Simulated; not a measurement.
# CH4ClNSi: a spread of methods and bases, part 2 of 2

Gaussian basis; the settings change from run to run.

**8. r2SCAN/aug-pcseg-2**

Set apart from the defaults: multiplicity 3, rVV10 dispersion, relativity set to none.

in.yaml

```yaml
crystal:
  periodic: [false, false, false]
  atoms:
    - {symbol: N, position_ang: [-0.133963, 1.454717, -0.961907]}
    - {symbol: C, position_ang: [-0.418521, 0.335375, -0.490032]}
    - {symbol: Si, position_ang: [0.653358, -0.598331, 0.760326]}
    - {symbol: Cl, position_ang: [-1.899099, -0.560559, -0.931261]}
    - {symbol: H, position_ang: [-0.820556, 1.817518, -1.623873]}
    - {symbol: H, position_ang: [1.022560, -1.900497, 0.155691]}
    - {symbol: H, position_ang: [-0.163537, -0.822565, 1.976881]}
    - {symbol: H, position_ang: [1.851856, 0.217343, 1.058375]}
basis:
  gaussian: {orbitals: aug-pcseg-2}
magnetization: {spin_polarized: true, initial_magnetization: 2}
hamiltonian: {xc: {name: r2SCAN}, dispersion: rvv10, pseudopotentials: {relativity: none}}
output: {forces: true}
```

The run is started by

```console
dft run in.yaml --threads 2 --pin off --events-out ev --progress --plain --max-ram 4352MiB
```

The log of the run:

```text
Functional definition: r2SCAN+rVV10
  name "r2SCAN+rVV10"
  cite "Furness, Kaplan, Ning, Perdew & Sun, J. Phys. Chem. Lett. 11, 8208 (2020) doi:10.1021/acs.jpclett.0c02405"
  cite "Furness, Kaplan, Ning, Perdew & Sun, J. Phys. Chem. Lett. 11, 9248 (2020) doi:10.1021/acs.jpclett.0c03077"
  cite "Vydrov & Van Voorhis, J. Chem. Phys. 133, 244103 (2010) doi:10.1063/1.3521275"
  cite "Sabatini, Gorni & de Gironcoli, Phys. Rev. B 87, 041108(R) (2013) doi:10.1103/PhysRevB.87.041108"
  cite "Ning et al., Phys. Rev. B 106, 075422 (2022) doi:10.1103/PhysRevB.106.075422"
  parent "r2scan"
  parameter k0 = 0.174
  parameter k1 = 0.065
  parameter a1 = 4.9479
  exchange = r2scan_x(k0 = k0, k1 = k1, a1 = a1)
  correlation = r2scan_c + rvv10(11.95, 0.0093)
1285 factors; their error is unknown
mean field evaluation 1: about -22962.8034 eV, gradient 6.5e1 eV
mean field evaluation 2: about -22758.1731 eV, gradient 1.8e2 eV
mean field evaluation 4: about -22983.7206 eV, gradient 1.2e1 eV
mean field evaluation 8: about -22984.5367 eV, gradient 3.9e-1 eV
mean field evaluation 16: about -22984.4972 eV, gradient 2.0e-3 eV
mean field evaluation 32: about -22984.4972 eV, gradient 3.0e-5 eV
mean field -22984.49717288 eV, -844.6646916517 hartree, gradient 5.7e-6 eV, S^2 2.011513; 4 other end points of the search recorded, 0 dependent functions left out
the calculation of the forces begins
reference -22984.49720943 eV, -844.6646929947 hartree; 25, 23 occupied and 259, 261 virtual orbitals, 1285 factors
Total energy: -22984.49720943 eV, -844.6646929947 hartree
Atom 0 at    -0.133963     1.454717    -0.961907 Å, force    -1.895525     2.845299    -2.911837 eV/Å
Atom 1 at    -0.418521     0.335375    -0.490032 Å, force     0.919723    -4.985786     3.527639 eV/Å
Atom 2 at     0.653358    -0.598331     0.760326 Å, force    -0.665232     0.289804    -0.603261 eV/Å
Atom 3 at    -1.899099    -0.560559    -0.931261 Å, force     0.383540     0.596145    -0.099395 eV/Å
Atom 4 at    -0.820556     1.817518    -1.623873 Å, force     1.083271     1.467026    -0.153273 eV/Å
Atom 5 at     1.022560    -1.900497     0.155691 Å, force     0.096747    -0.131160     0.089685 eV/Å
Atom 6 at    -0.163537    -0.822565     1.976881 Å, force     0.060857    -0.098436     0.149280 eV/Å
Atom 7 at     1.851856     0.217343     1.058375 Å, force     0.016619     0.017108     0.001163 eV/Å
Dipole moment:     0.026934     0.158594    -0.075721 e Å
```

Wall time 1.8 min (2 threads of Intel Xeon at 2.50GHz, shared host); peak memory 1.2 GiB.

Largest force 6.176 eV/Å, dipole 0.85 D, ⟨S²⟩ 2.012.

**9. PBE-QIDH/aug-pcseg-2**

This run has atoms shaken by 0.15 Å, density fitting with cc-pVTZ-jkfit, a grid of angular degree 11.

in.yaml

```yaml
crystal:
  periodic: [false, false, false]
  atoms:
    - {symbol: N, position_ang: [-0.192372, 1.761331, -1.126452]}
    - {symbol: C, position_ang: [-0.303953, 0.189012, -0.484106]}
    - {symbol: Si, position_ang: [0.633354, -0.194873, 0.810151]}
    - {symbol: Cl, position_ang: [-1.822100, -0.668678, -0.826577]}
    - {symbol: H, position_ang: [-0.814985, 1.738601, -1.435749]}
    - {symbol: H, position_ang: [1.085425, -1.933651, 0.421978]}
    - {symbol: H, position_ang: [-0.104520, -0.706891, 1.891934]}
    - {symbol: H, position_ang: [1.985501, 0.257550, 0.881697]}
basis:
  gaussian: {orbitals: aug-pcseg-2, fitting: {mean_field: cc-pVTZ-jkfit}, final_grid: {core_spheres: 5, valence_spheres: 4, degree: 11}}
hamiltonian: {xc: {name: PBE-QIDH}}
output: {forces: true}
```

Same command.

The log of the run:

```text
Functional definition: PBE-QIDH
  name "PBE-QIDH"
  cite "Brémond, Sancho-García, Pérez-Jiménez & Adamo, J. Chem. Phys. 141, 031101 (2014) doi:10.1063/1.4890314"
  cite "Perdew, Burke & Ernzerhof, Phys. Rev. Lett. 77, 3865 (1996) doi:10.1103/PhysRevLett.77.3865"
  parameter a = 3^(-1/3)
  parameter c = 1/3
  exchange = (1 - a)*pbe_x + a*exact_x
  correlation = (1 - c)*pbe_c + c*(mp2_os + mp2_ss)
520 factors; integrals over basis functions are off by at most 9.4e-1 eV
mean field evaluation 1: about -22950.2351 eV, gradient 6.2e1 eV
mean field evaluation 2: about -22950.2301 eV, gradient 6.2e1 eV
mean field evaluation 4: about -22959.6837 eV, gradient 1.2e1 eV
mean field evaluation 8: about -22960.1854 eV, gradient 3.3e-1 eV
mean field evaluation 16: about -22960.1872 eV, gradient 3.9e-4 eV
mean field -22960.18718463 eV, -843.7713160612 hartree, gradient 8.8e-6 eV, S^2 0.000000; 0 other end points of the search recorded, 0 dependent functions left out; unrestricted orbitals would lower it
12 core orbitals not correlated: weight in the atoms' cores, before any rotation towards them, 1.000 or more for the frozen orbitals, at most 0.000 for the correlated occupied ones
reference -22960.18720780 eV, -843.7713169129 hartree; 12, 12 occupied and 260, 260 virtual orbitals, 520 factors
second order -22.79146026 eV of doubles, -0.00000000 eV of singles
the calculation of the forces begins
Total energy: -22967.78436122 eV, -844.0505071514 hartree
Atom 0 at    -0.192372     1.761331    -1.126452 Å, force    39.012411    -6.555843    23.119251 eV/Å
Atom 1 at    -0.303953     0.189012    -0.484106 Å, force    -5.237473     8.657288    -7.953769 eV/Å
Atom 2 at     0.633354    -0.194873     0.810151 Å, force     5.074336    -5.965265     2.755156 eV/Å
Atom 3 at    -1.822100    -0.668678    -0.826577 Å, force     1.773771     0.956903     0.278199 eV/Å
Atom 4 at    -0.814985     1.738601    -1.435749 Å, force   -39.595655    -0.985521   -20.317770 eV/Å
Atom 5 at     1.085425    -1.933651     0.421978 Å, force    -0.626981     2.513267     0.305578 eV/Å
Atom 6 at    -0.104520    -0.706891     1.891934 Å, force    -0.855824     0.351708     1.481807 eV/Å
Atom 7 at     1.985501     0.257550     0.881697 Å, force     0.455414     1.027463     0.331548 eV/Å
Dipole moment:    -0.210622     0.029900     0.192300 e Å
```

Wall time 34 s (2 threads of Intel Xeon at 2.50GHz, shared host); peak memory 0.63 GiB.

Largest force 45.820 eV/Å, dipole 1.38 D.

**10. wPBEh/6-31G***

Set apart from the defaults: charge +1, multiplicity 2.

in.yaml

```yaml
crystal:
  periodic: [false, false, false]
  atoms:
    - {symbol: N, position_ang: [-0.133963, 1.454717, -0.961907]}
    - {symbol: C, position_ang: [-0.418521, 0.335375, -0.490032]}
    - {symbol: Si, position_ang: [0.653358, -0.598331, 0.760326]}
    - {symbol: Cl, position_ang: [-1.899099, -0.560559, -0.931261]}
    - {symbol: H, position_ang: [-0.820556, 1.817518, -1.623873]}
    - {symbol: H, position_ang: [1.022560, -1.900497, 0.155691]}
    - {symbol: H, position_ang: [-0.163537, -0.822565, 1.976881]}
    - {symbol: H, position_ang: [1.851856, 0.217343, 1.058375]}
basis:
  gaussian: {orbitals: "6-31G*"}
total_charge: 1
magnetization: {spin_polarized: true, initial_magnetization: 1}
hamiltonian: {xc: {name: wPBEh}}
output: {forces: true}
```

Same command.

The log of the run:

```text
Functional definition: wPBEh
  name "wPBEh"
  cite "Heyd, Scuseria & Ernzerhof, J. Chem. Phys. 118, 8207 (2003) doi:10.1063/1.1564060"
  cite "Krukau, Vydrov, Izmaylov & Scuseria, J. Chem. Phys. 125, 224106 (2006) doi:10.1063/1.2404663"
  cite "Heyd & Scuseria, J. Chem. Phys. 120, 7274 (2004) doi:10.1063/1.1668634"
  cite "Ernzerhof & Perdew, J. Chem. Phys. 109, 3313 (1998) doi:10.1063/1.476928"
  cite "Perdew, Burke & Ernzerhof, Phys. Rev. Lett. 77, 3865 (1996) doi:10.1103/PhysRevLett.77.3865"
  parent pbe
  parameter a = 0.25
  parameter omega = 0.11/bohr
  exchange = wpbe_x - a*pbe_x_sr(omega) + a*exact_x_sr(omega)
  correlation = pbe_c
741 factors; integrals over basis functions are off by at most 6.5e-4 eV
99 factors; integrals over basis functions are off by at most 3.8e-7 eV
mean field evaluation 1: about -22959.9781 eV, gradient 4.7e1 eV
mean field evaluation 2: about -22912.5257 eV, gradient 9.4e1 eV
mean field evaluation 4: about -22968.1956 eV, gradient 2.4e1 eV
mean field evaluation 8: about -22971.0055 eV, gradient 4.8e-1 eV
mean field evaluation 16: about -22971.0287 eV, gradient 1.8e-3 eV
mean field evaluation 32: about -22971.0048 eV, gradient 1.7e0 eV
mean field -22971.02865280 eV, -844.1697326678 hartree, gradient 1.9e-5 eV, S^2 0.761766; 6 other end points of the search recorded, 0 dependent functions left out
the calculation of the forces begins
reference -22971.02868334 eV, -844.1697337903 hartree; 24, 23 occupied and 52, 53 virtual orbitals, 741 factors
Total energy: -22971.02868334 eV, -844.1697337903 hartree
Atom 0 at    -0.133963     1.454717    -0.961907 Å, force    -2.394544    -2.589859    -0.043384 eV/Å
Atom 1 at    -0.418521     0.335375    -0.490032 Å, force     0.011353     0.337086    -0.189932 eV/Å
Atom 2 at     0.653358    -0.598331     0.760326 Å, force     1.512616    -0.975682     1.562508 eV/Å
Atom 3 at    -1.899099    -0.560559    -0.931261 Å, force     0.897742     0.869726     0.075896 eV/Å
Atom 4 at    -0.820556     1.817518    -1.623873 Å, force     0.607776     1.825720    -0.676049 eV/Å
Atom 5 at     1.022560    -1.900497     0.155691 Å, force    -0.192905     0.146492    -0.355333 eV/Å
Atom 6 at    -0.163537    -0.822565     1.976881 Å, force    -0.298241     0.241490    -0.194340 eV/Å
Atom 7 at     1.851856     0.217343     1.058375 Å, force    -0.143796     0.145027    -0.179365 eV/Å
Dipole moment:     0.102144     0.417015    -0.178292 e Å
```

Run time: 18 s. Hardware: 2 threads of Intel Xeon at 2.50GHz, shared host.

Largest force 3.527 eV/Å, ⟨S²⟩ 0.762.

**11. The runs in one table**

| level | charge | multiplicity | geometry | functions | energy (eV) | time |
| --- | --- | --- | --- | --- | --- | --- |
| r2SCAN/ANO-RCC-VTZP | 0 | 1 | scaled | 184 | -23037.977 | 24 s |
| B3LYP/aug-cc-pVDZ | 0 | 3 | relaxed | 136 | -22989.147 | 34 s |
| revPBE/def2-mTZVPP | 0 | 1 | relaxed, point charge | 117 | -22989.323 | 2.9 s |
| LC-wPBE/6-31G | 0 | 1 | shaken | 52 | -22980.107 | 3 s |
| B97M-V/def2-SVPD | 0 | 1 | relaxed | 123 | -22978.151 | 15 s |
| HSE06/def2-mTZVPP | 0 | 1 | relaxed | 117 | -22982.166 | 5.5 s |
| r2SCAN/aug-pcseg-2 | 0 | 3 | relaxed | 284 | -22984.497 | 1.8 min |
| PBE-QIDH/aug-pcseg-2 | 0 | 1 | shaken | 284 | -22967.784 | 34 s |
| wPBEh/6-31G* | 1 | 2 | relaxed | 76 | -22971.029 | 18 s |

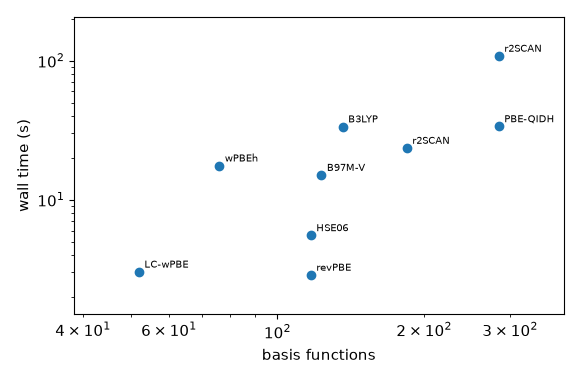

Wall time against the number of basis functions (shared host).

**12. What came out**

This closing draws on all 2 parts.

| quantity | value |
| --- | --- |
| runs | 9 |
| quickest | revPBE/def2-mTZVPP, 2.9 s |
| slowest | r2SCAN/aug-pcseg-2, 1.8 min |
| spread of total energies, same state and geometry | 4.0 eV |
| dipole, same state and geometry | 0.21 to 0.41 D |

In words: r2SCAN/aug-pcseg-2 took 38 times as long as revPBE/def2-mTZVPP. The jobs differ in tasks and options as well as level. The totals spread over 4 eV; they can't be compared across methods or bases. At the PBE0-D4/def2-TZVP geometry and in the same state, runs without warnings or point charges leave forces up to 0.32 eV/Å (B97M-V/def2-SVPD), against 45.8 eV/Å where the atoms were moved.
